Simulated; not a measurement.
# Ti: a line through a two-coordinate scan, part 2 of 2

How does the energy of Ti (Im-3m, No. 229; 2 atoms in the cell) vary with amplitude of mode 4 (214 cm⁻¹), at amplitude of mode 5 (214 cm⁻¹) = −0.039 Å?

DFT PBE, scalar-relativistic, plane waves, PAW.

### Step 7. The run at (−0.077 Å, −0.039 Å)

Contents of input.yaml:

```yaml
crystal:
  lattice:
    - [0.0, -3.2552372153, 0.0]
    - [-3.2552372153, 0.0, 0.0]
    - [0.0, 0.0, -3.2552372153]
  atoms:
    - { symbol: Ti, position: [0.5118578148, 0.5237156296, 0.5] }
    - { symbol: Ti, position: [-0.0118578148, -0.0237156296, 0.0] }
basis:
  ecutwfc: 520.0
kpoints:
  mp_grid: { grid: [14, 14, 14] }
hamiltonian:
  xc: pbe
  pseudopotentials: { kind: paw, paw: { folder: soft_1 } }
scf:
  occupations: { method: gaussian, width: 0.15 }
output:
  forces: true
  stress: true
  eigenvalues: true
  write_density: true
  write_potential: true
  elf: true
  volumetric_format: npy
```

Started as:

```
> dft run input.yaml --threads 2 --pin off --max-ram 4096MiB --backend cpu --events-out ev --progress --plain --runs-dir out
```

Output (excerpt; [...] marks lines left out):

```text
Warning: RAYON_NUM_THREADS=2 ignored (pool sized by the plan → 2); use --threads N
[...]
Pseudopotentials: kind: paw
Pseudopotential: Ti, paw, valence charge 12, recommended cutoff 420 eV (normal), <dir>
Functional definition: PBE
[...]
Crystal: 2 atoms, lattice volume = 34.494 Å³
Basis set: ecut = 520 eV, 925 PW (Γ), exchange–correlation on 50×50×50 points (8 copies of the dense FFT grid, shifted against one another)
Bands: 16, of which v1, the nominal top of the filled ones, is band 12 counted from 1 (11 counted from 0)
Symmetry: 4 space group operations
Space group: P21/m (ITA 11), of the structure as read, at distance tolerance 3.3e-5 Å
k-points: 800 of 2744
[...]
SCF iter   1: F=—  HF=-4999.418105 eV  |F-HF|=—  |Δ(HF+E_count)|=         —  Δρ=5.35e-2  dr2=1.09e0  ethr=3.10e-3  ⟨swp⟩=3.3  Hψ=49379  notcnv=0
[...]
SCF iter   7: F=-4999.077361 eV  HF=-4999.077361 eV  |F-HF|=5.19e-9  |Δ(HF+E_count)|=   1.01e-7  Δρ=4.92e-6  dr2=6.72e-9  ethr=4.17e-10  ⟨swp⟩=7.4  Hψ=76205  notcnv=0
[...]
SCF converged after 7 iterations
Free energy (F): -4999.077361 eV
[...]
E sigma→0 (E₀):  -4999.051938 eV
Entropy (-TS):   -0.050844 eV (-25.422 meV/atom)
Fermi energy:    13.135418 eV
[...]
--- Forces (eV/Å), atoms counted from 1 ---
  atom   1  Ti     0.71482934     0.39581417     0.00000000
  atom   2  Ti    -0.71482934    -0.39581417     0.00000000
[...]
--- Stress (GPa, compression-positive) ---
        0.616765       0.885322       0.000000
        0.885322       0.917540       0.000000
        0.000000       0.000000       1.121586
  P = ⅓ Tr σ = 0.8853 GPa (8.853 kbar)
--- Band table (eV; the first three rows and the last of 800) ---
  k-point 0: bands = ["-43.3250", "-43.0772", "-19.6777", "-19.6770", "-19.6492", "-19.1965", "-19.1686", "-19.1647", "7.2178", "10.9801", "11.0547", "14.0674", "14.1967", "14.1970", "15.7677", "15.9494"]
[...]
```

It took 40 s on 2 threads of Arm Neoverse N1, shared host; peak memory 0.71 GiB.

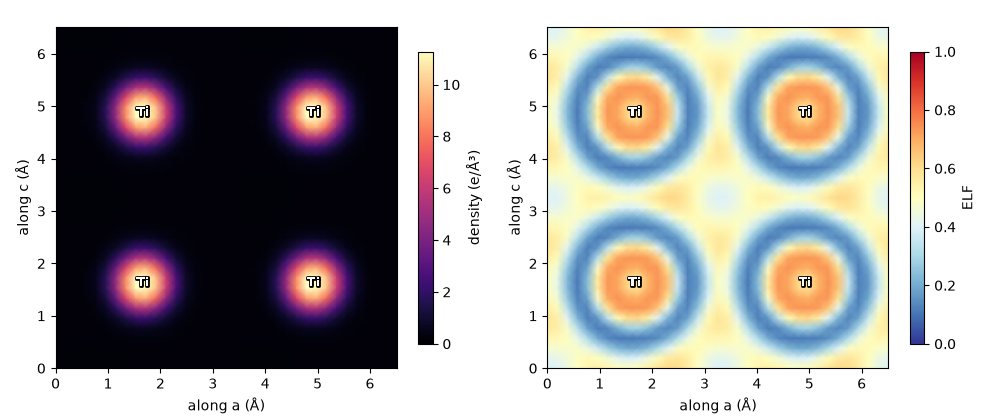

Density (left) and ELF (right) in a lattice plane of the grid's cell (edges 3.26 and 3.26 Å, at 0.524 of the third edge), which holds Ti. Only atoms in the plane are labelled. Both are smooth fields of the valence electrons: close to the nuclei they are not physical.

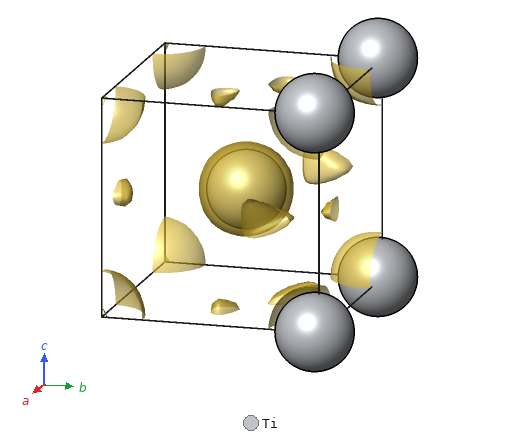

Surface of ELF = 0.60, drawn in one cell.

The highest ELF values outside the cores: 0.66 between the atoms, 1.7 Å from Ti.

On the map this point reads 0.066 eV.

### Step 8. Point (−0.039 Å, −0.039 Å)

Contents of input.yaml:

```yaml
crystal:
  lattice:
    - [0.0, -3.2552372153, 0.0]
    - [-3.2552372153, 0.0, 0.0]
    - [0.0, 0.0, -3.2552372153]
  atoms:
    - { symbol: Ti, position: [0.5118578148, 0.5118578148, 0.5] }
    - { symbol: Ti, position: [-0.0118578148, -0.0118578148, 0.0] }
basis:
  ecutwfc: 520.0
kpoints:
  mp_grid: { grid: [14, 14, 14] }
hamiltonian:
  xc: pbe
  pseudopotentials: { kind: paw, paw: { folder: soft_1 } }
scf:
  occupations: { method: gaussian, width: 0.15 }
output:
  forces: true
  stress: true
  eigenvalues: true
```

Started as:

```
> dft run input.yaml --threads 2 --pin off --max-ram 4096MiB --backend cpu --events-out ev --progress --plain --runs-dir out
```

Output (excerpt; [...] marks lines left out):

```text
Warning: RAYON_NUM_THREADS=2 ignored (pool sized by the plan → 2); use --threads N
[...]
[... 3 set-up lines as earlier in the session ...]
[...]
Crystal: 2 atoms, lattice volume = 34.494 Å³
Basis set: ecut = 520 eV, 925 PW (Γ), exchange–correlation on 50×50×50 points (8 copies of the dense FFT grid, shifted against one another)
Bands: 16, of which v1, the nominal top of the filled ones, is band 12 counted from 1 (11 counted from 0)
Symmetry: 8 space group operations
Space group: Cmcm (ITA 63), of the structure as read, at distance tolerance 3.3e-5 Å
k-points: 456 of 2744
[...]
SCF iter   1: F=—  HF=-4999.460922 eV  |F-HF|=—  |Δ(HF+E_count)|=         —  Δρ=5.39e-2  dr2=1.10e0  ethr=3.10e-3  ⟨swp⟩=3.3  Hψ=28174  notcnv=0
[...]
SCF iter   7: F=-4999.118090 eV  HF=-4999.118090 eV  |F-HF|=1.63e-9  |Δ(HF+E_count)|=   7.68e-8  Δρ=3.73e-6  dr2=2.33e-9  ethr=4.17e-10  ⟨swp⟩=5.4  Hψ=31445  notcnv=0
[...]
SCF converged after 7 iterations
Free energy (F): -4999.118090 eV
[...]
E sigma→0 (E₀):  -4999.092545 eV
Entropy (-TS):   -0.051090 eV (-25.545 meV/atom)
Fermi energy:    13.141016 eV
[...]
--- Forces (eV/Å), atoms counted from 1 ---
  atom   1  Ti     0.34490505     0.34490505     0.00000000
  atom   2  Ti    -0.34490505    -0.34490505     0.00000000
[...]
--- Stress (GPa, compression-positive) ---
        0.362783       0.489222       0.000000
        0.489222       0.362783       0.000000
        0.000000       0.000000       0.504606
  P = ⅓ Tr σ = 0.4101 GPa (4.101 kbar)
--- Band table (eV; the first three rows and the last of 456) ---
  k-point 0: bands = ["-43.3263", "-43.0882", "-19.6709", "-19.6706", "-19.6596", "-19.1952", "-19.1833", "-19.1800", "7.2099", "11.0050", "11.0260", "14.1132", "14.1636", "14.1648", "15.8690", "15.9202"]
[...]
```

Wall time 17 s (2 threads of Arm Neoverse N1, shared host); peak memory 0.54 GiB.

On the map this point reads 0.025 eV.

### Step 9. Variant: scf.algorithm direct_min, eigensolver.kind davidson, ecutwfc left out

Changes to input.yaml since step 8:

```diff
@@ -8,4 +8,2 @@
     - { symbol: Ti, position: [-0.0118578148, -0.0118578148, 0.0] }
-basis:
-  ecutwfc: 520.0
 kpoints:
@@ -17,5 +15,7 @@
   occupations: { method: gaussian, width: 0.15 }
+  algorithm: direct_min
+  eigensolver: { kind: davidson }
 output:
   forces: true
+  eigenvalues: true
   stress: true
-  eigenvalues: true
```

Started as:

```
> dft run input.yaml --threads 2 --pin off --max-ram 4096MiB --backend cpu --events-out ev --progress --plain --runs-dir out
```

Output (excerpt; [...] marks lines left out):

```text
Warning: RAYON_NUM_THREADS=2 ignored (pool sized by the plan → 2); use --threads N
[...]
[... 3 set-up lines as earlier in the session ...]
[...]
Crystal: 2 atoms, lattice volume = 34.494 Å³
Basis set: ecut = 420 eV, 691 PW (Γ), exchange–correlation on 48×48×48 points (8 copies of the dense FFT grid, shifted against one another)
Bands: 16, of which v1, the nominal top of the filled ones, is band 12 counted from 1 (11 counted from 0)
[... 2 set-up lines as earlier in the session ...]
k-points: 456 of 2744
[...]
SCF iter   1: F=—  HF=-4999.455225 eV  |F-HF|=—  |Δ(HF+E_count)|=         —  Δρ=5.33e-2  dr2=1.07e0  ethr=4.43e-3  ⟨swp⟩=2.8  Hψ=35640  notcnv=0
[...]
SCF iter   7: F=-4999.114984 eV  HF=-4999.114984 eV  |F-HF|=1.52e-8  |Δ(HF+E_count)|=   1.35e-7  Δρ=7.58e-6  dr2=1.47e-8  ethr=2.26e-9  ⟨swp⟩=3.1  Hψ=14499  notcnv=0  defer=2
[...]
SCF converged after 7 iterations
Stability not checked: this state was not tested for a lower state beside it, because a direct minimisation reached the state, and no test of it is asked (direct_minimisation; see scf.lower_state_search)
Free energy (F): -4999.114984 eV
[...]
E sigma→0 (E₀):  -4999.089441 eV
Entropy (-TS):   -0.051086 eV (-25.543 meV/atom)
Fermi energy:    13.142044 eV
[...]
--- Forces (eV/Å), atoms counted from 1 ---
  atom   1  Ti     0.34550460     0.34550460     0.00000000
  atom   2  Ti    -0.34550460    -0.34550460     0.00000000
[...]
--- Stress (GPa, compression-positive) ---
        0.386183       0.489947       0.000000
        0.489947       0.386183       0.000000
        0.000000       0.000000       0.528631
  P = ⅓ Tr σ = 0.4337 GPa (4.337 kbar)
--- Band table (eV; the first three rows and the last of 456) ---
  k-point 0: bands = ["-43.3249", "-43.0868", "-19.6699", "-19.6696", "-19.6586", "-19.1941", "-19.1822", "-19.1789", "7.2108", "11.0056", "11.0266", "14.1140", "14.1645", "14.1656", "15.8698", "15.9210"]
[...]
```

It took 47 s on 2 threads of Arm Neoverse N1, shared host; peak memory 0.81 GiB.

| run | ending | energy change | pressure (GPa) | gap (eV) | force (eV/Å) | cycles | time |
| --- | --- | --- | --- | --- | --- | --- | --- |
| step 8 | converged | 0 | 0.4 | 0.00 | 0.49 | 7 | 17 s |
| variant | converged | +1.6 meV/atom | 0.4 | 0.00 | 0.49 | 7 | 47 s |

Changing the solver and cutoff moves the energy by +1.6 meV/atom. Cost: 47 s against 17 s.

### Step 10. What came out

What follows sums up all 2 parts.

| amplitude of mode 4 (214 cm⁻¹), largest displacement (Å) | step | energy (eV) | slope (eV per Å) | pressure (GPa) | largest force on an atom (eV/Å) |
| --- | --- | --- | --- | --- | --- |
| −0.193 | 3 | 0.363 | −3.6 | 3.26 | 1.85 |
| −0.154 | 4 | 0.237 | −3.0 | 2.44 | 1.57 |
| −0.116 | 5 | 0.136 | −2.2 | 1.59 | 1.20 |
| −0.077 | 7 | 0.066 | −1.4 | 0.89 | 0.82 |
| −0.039 | 8 | 0.025 | −0.7 | 0.41 | 0.49 |
| 0.000 | – | 0.012 | 0.0 | 0.24 | 0.32 |
| 0.039 | – | 0.025 | 0.7 | 0.41 | 0.49 |
| 0.077 | – | 0.066 | 1.4 | 0.89 | 0.82 |
| 0.116 | – | 0.136 | 2.2 | 1.59 | 1.20 |
| 0.154 | – | 0.237 | 3.0 | 2.44 | 1.57 |
| 0.193 | – | 0.363 | 3.6 | 3.26 | 1.85 |

Energies count from the relaxed high-symmetry cell. Rows without a step come from runs not printed here or follow by symmetry. Slopes come from the forces (and the stress, where the cell changes), not from differences of energies.

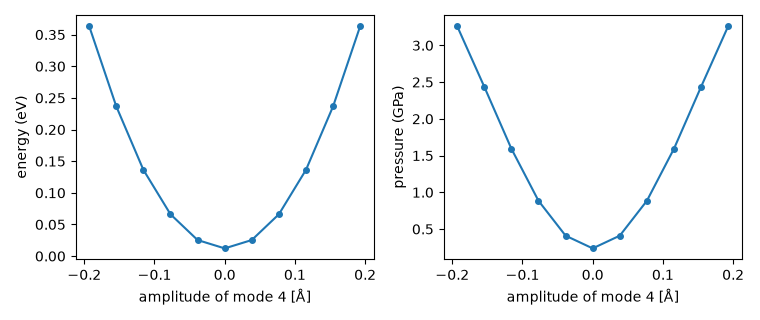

Energy and pressure along the line.

```
                                                                                                    run        outcome
                          step 6, run with mp_grid.grid [18, 18, 18], ecutwfc left out (against step 5)  +1.6 meV/atom
step 9, run with scf.algorithm direct_min, eigensolver.kind davidson, ecutwfc left out (against step 8)  +1.6 meV/atom
```

In words: The lowest point of the line is at 0.000 Å, 0.012 eV from the zero. Energies and slopes round the minimum, fitted together, put the minimum at 0.0000 Å, with a curvature of about 18 eV per Å². The highest point computed, at −0.193 Å, lies 0.351 eV above the lowest. This is one cut through a surface in two coordinates; the map's lowest point lies off it.
